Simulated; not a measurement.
**Single-point calculation, with input and output: TaN**

System: TaN (2 atoms in the cell).
Method: DFT PBEsol, scalar-relativistic, plane waves, PAW, no spin polarisation.

The structure derives from an entry of the Crystallography Open Database. Figures and captions count atoms from 1; the log counts them from 0 in places.

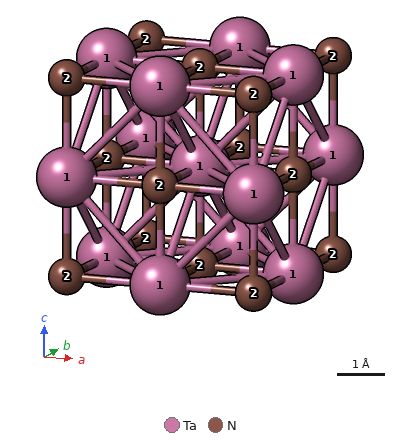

Fig. 1: The structure as given in the input (ball-and-stick view of the cell 4 times as large as that of the calculation, set on its symmetry axes, seen slightly off an axis; atoms are numbered from 1 in the order of the input). An atom can appear more than once, as a periodic image. Near neighbours in the periodic cell (some may lie outside the picture): Ta has 6 N at 2.18 Å and 12 Ta at 3.08 Å; N has 6 Ta at 2.18 Å.

**Input**
```yaml
crystal:
  lattice:
    - [0.0, 2.179, 2.179]
    - [2.179, 0.0, 2.179]
    - [2.179, 2.179, 0.0]
  atoms:
    - { symbol: Ta, position: [0.5, 0.5, 0.5] }
    - { symbol: "N", position: [0.0, 0.0, 0.0] }
basis:
  ecutwfc: 420
kpoints:
  mp_grid: { grid: [8, 8, 8] }
hamiltonian:
  xc: pbesol
scf:
  occupations: { method: gaussian, width: 0.1 }
output:
  forces: true
  stress: true
  eigenvalues: true
```

Run on 2 threads of Intel Xeon @ 2.50GHz (Skylake/Cascade Lake), 32 GiB of memory available, shared host.

Command:
```bash
dft run input.yaml --threads 2 --pin off --max-ram 5120MiB --backend cpu --events-out ev --progress --plain --runs-dir out
```

**What the program printed**
```
Engine: dft, x86_64-unknown-linux-gnu
Pseudopotentials: kind: paw
Pseudopotential: Ta, paw, valence charge 13, recommended cutoff 420 eV (normal), Ta.paw
Pseudopotential: N, paw, valence charge 5, recommended cutoff 420 eV (normal), N.paw
Functional definition: PBEsol
  exchange = pbesol_x
  correlation = pbesol_c
Crystal: 2 atoms, lattice volume = 20.692 Å³
Basis set: ecut = 420 eV, 411 PW (Γ), exchange–correlation on 48×48×48 points (8 copies of the dense FFT grid, shifted against one another)
Bands: 13, of which v1, the nominal top of the filled ones, is band 9 counted from 1 (8 counted from 0)
Symmetry: 48 space group operations
Space group: Fm-3m (ITA 225), of the structure as read, at distance tolerance 2.7e-5 Å
k-points: 29 of 512
Non-local potential: Ta, projectors of the file, l = 0: 3, l = 1: 2, l = 2: 2, l = 3: 1
Non-local potential: N, projectors of the file, l = 0: 2, l = 1: 2, l = 2: 1
PAW form: soft (Blöchl's): semilocal exchange-correlation on the pseudo side does not see the compensation charge
PAW frozen core: Ta, regenerated for the run's functional, and the local potential with it (the file was generated under x = pbe(κ = 0.804, μ = 0.2195149727645171), c = pbe(β = 0.06672455060314922))
PAW frozen core: N, regenerated for the run's functional, and the local potential with it (the file was generated under x = pbe(κ = 0.804, μ = 0.2195149727645171), c = pbe(β = 0.06672455060314922))
PAW one-centre angular grid: Ta, 590 points (default); XC on 64 Gauss nodes
PAW one-centre angular grid: N, 110 points (default); XC on 64 Gauss nodes
Initial density: superposition of atomic densities (neutral atoms: chi_scale 0, normalization atom), corrected by the library's trained network
Initial wavefunctions: pseudopotential atomic-orbital guess
Functional: x = pbesol(κ = 0.804, μ = 0.12345679012345678), c = pbesol(β = 0.046)
SCF iter   1: F=—  HF=-10187.042014 eV  |F-HF|=—  |Δ(HF+E_count)|=         —  Δρ=1.44e-2  dr2=4.36e-2  ethr=1.77e-3  ⟨swp⟩=5.6  Hψ=4499  notcnv=0  defer=14
automatic band count: the SCF goes on with 17 bands, as 13 were too few: the levels above may hold too much charge
preconditioner: auto → none  [insulator: Δε(μ)=0.184 eV  Ē_g=15.795 eV  σ=0.100 eV  W_gap=0.67  n_scr=8 (ndim 8)  ℏωp=25.8 eV  f_vac=0.000  D(μ)=0.67/eV (n_scr^D=0)  ε∞_Penn≈3.7]
SCF iter   2: F=—  HF=-10187.032884 eV  |F-HF|=—  |Δ(HF+E_count)|=   9.13e-3  Δρ=5.79e-3  dr2=7.98e-3  ethr=2.42e-4  ⟨swp⟩=1.0  Hψ=726  notcnv=0  defer=15
SCF iter   3: F=—  HF=-10187.030970 eV  |F-HF|=—  |Δ(HF+E_count)|=   1.91e-3  Δρ=6.12e-4  dr2=5.11e-5  ethr=4.43e-5  ⟨swp⟩=2.0  Hψ=517  notcnv=0  defer=15
SCF iter   4: F=—  HF=-10187.030948 eV  |F-HF|=—  |Δ(HF+E_count)|=   2.20e-5  Δρ=8.37e-5  dr2=1.63e-6  ethr=2.84e-7  ⟨swp⟩=1.8  Hψ=527  notcnv=0  defer=15
iter 5 did not close the SCF: its close was put off for the readings that it lacked (scf_convergence_deferred on its scf_iter line)
SCF iter   5: F=-10187.030948 eV  HF=-10187.030948 eV  |F-HF|=1.96e-10  |Δ(HF+E_count)|=   2.91e-7  Δρ=9.04e-6  dr2=5.91e-9  ethr=9.08e-9  ⟨swp⟩=2.6  Hψ=625  notcnv=0  defer=15
SCF iter   6: F=-10187.030948 eV  HF=-10187.030948 eV  |F-HF|=9.46e-11  |Δ(HF+E_count)|=   1.74e-9  Δρ=9.55e-7  dr2=1.32e-10  ethr=3.28e-11  ⟨swp⟩=5.4  Hψ=2081  notcnv=0
SCF 1 converged in 6 iterations: F = -10187.030948 eV  dr2 = 1.32e-10
  greatest PAW one-centre occupation: 1.000 electrons in one spin orbital (limit 2), on the Ta atom at site 0 (counted from 0), in its partial waves of l = 0
```

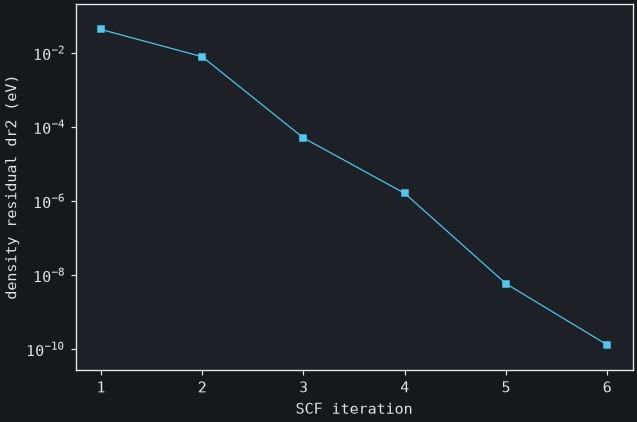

Fig. 2: Convergence of the self-consistent field: density residual dr2 against the SCF iteration. The residual falls at every step.

```
SCF converged after 6 iterations
Free energy (F): -10187.030948 eV
Harris-Foulkes:  -10187.030948 eV  (|F-HF|=9.46e-11)
Internal energy: -10187.027793 eV  (E = F + TS)
E sigma→0 (E₀):  -10187.029371 eV
Entropy (-TS):   -0.003155 eV (-1.577 meV/atom)
Fermi energy:    22.228302 eV
--- Per-component energies (eV) ---
  E_band       = -36.038235
  E_kinetic    = 502.704162
  E_local      = -566.475449  (includes V_loc(G=0)·N_el)
  E_nonlocal   = 63.163651
  E_hartree    = 191.359166
  E_xc         = -278.724052
  E_vxc        = -282.768440  (∫ρ·V_xc dr)
  E_paw        = -8395.776703  (= ΣΔE_a)
  E_vpaw       = -135.380780  (= ΣTr[D̂ρ^β])
  E_aug_tail   = 0.000235  (compensation charges beyond the density's cutoff)
  E_ewald      = -1703.520548
  E_core_change = 0.241745  (= ΣΔE_core)
  E_smearing   = -0.003155  (= −TS)
  E_closure    = 0.000000  (closes the sum)
  Σ components = -10187.030948   (vs F -10187.030948, Δ=0.00e0)
--- Forces (eV/Å), atoms counted from 1 ---
  atom   1  Ta     0.00000000     0.00000000     0.00000000
  atom   2  N     -0.00000000     0.00000000     0.00000000
  max |Σ_I F_I| component: 1.64e-29 eV/Å
--- Stress (GPa, compression-positive) ---
        4.629844      -0.000000       0.000000
        0.000000       4.629844      -0.000000
       -0.000000       0.000000       4.629844
  P = ⅓ Tr σ = 4.6298 GPa (46.298 kbar)
--- Band table (eV; the first three rows and the last of 29) ---
  k-point 0: bands = ["-47.1751", "-13.4175", "-13.4175", "-13.4175", "3.1673", "18.3052", "18.3052", "18.3052", "19.9808", "19.9808", "19.9808", "22.2286", "22.2286", "23.9370", "31.3120", "46.8136", "46.8136"]
  k-point 1: bands = ["-47.1655", "-13.5686", "-13.4308", "-13.4308", "3.5583", "16.7190", "17.2082", "17.2082", "20.5285", "20.5285", "20.5798", "23.6334", "23.6334", "24.9653", "32.4607", "42.9217", "44.3239"]
  k-point 2: bands = ["-47.1425", "-13.9171", "-13.4629", "-13.4629", "4.5676", "14.3732", "15.7262", "15.7262", "21.3843", "21.7664", "21.7664", "26.2376", "26.2376", "26.7753", "34.5594", "39.6503", "40.0679"]
  k-point 28: bands = ["-47.0883", "-13.9865", "-13.9865", "-13.7646", "5.1538", "14.5480", "15.2868", "15.2868", "21.9858", "21.9858", "25.9308", "26.5044", "26.8969", "32.4455", "34.3553", "34.3553", "37.7257"]
```

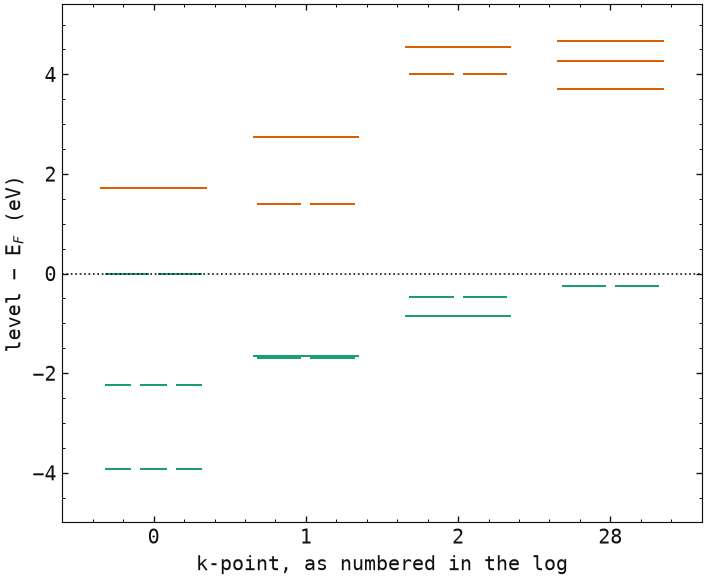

Fig. 3: Kohn–Sham levels near the Fermi level (dotted) at the few k-points that the log prints; levels within 0.02 eV of each other stand side by side. The system is metallic on the full mesh.

**Results in brief**

```csv
quantity,value
outcome,converged
space group (tolerance 0.01 Å),Fm-3m (225)
electrons treated,18
free energy,−10187.0309 eV
Fermi energy,22.228 eV
gap on the k-point mesh,none (metallic)
pressure,4.63 GPa
largest force (length of the vector),under 0.001 eV/Å
wall time,0.81 s (CPU time 1.3 s)
peak memory,0.33 GiB
```

**Notes**

Spin–orbit coupling is left out, which matters for Ta.
